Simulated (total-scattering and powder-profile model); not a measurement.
# A simulated diffractometer scan of SrFe₂As₂

SrFe₂As₂, tetragonal, space group I4/mmm (No. 139), with a = 3.924 Å and c = 12.364 Å. The scan is simulated, not measured: kinematic lines for Cu Kα₁ radiation, an instrument's peak width, crystallites of 25 nm and a microstrain of 0.02 %, a background and counting noise; each point is the mean of five steps.

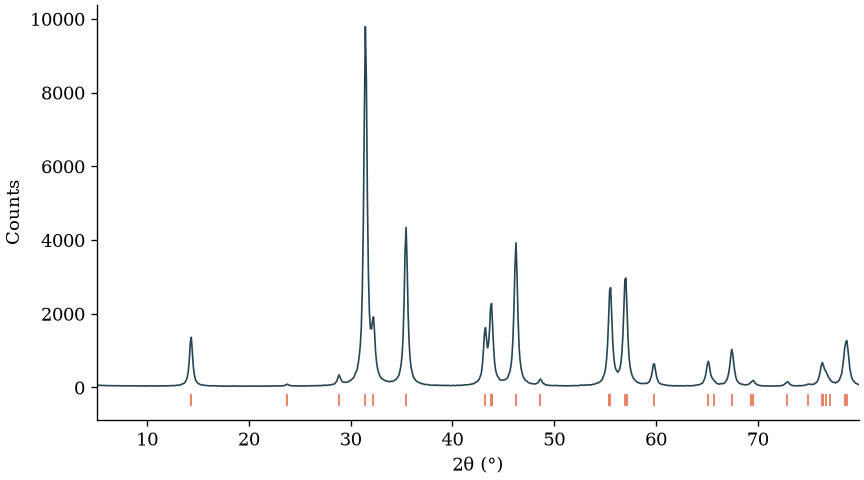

The ticks mark the lines that reach 0.4 % of the strongest. Of the 15 that reach 3 % of the strongest, 14 form maxima of their own and one merges with a neighbour. The highest peak, at 31.45°, is (103) with d = 2.842 Å.
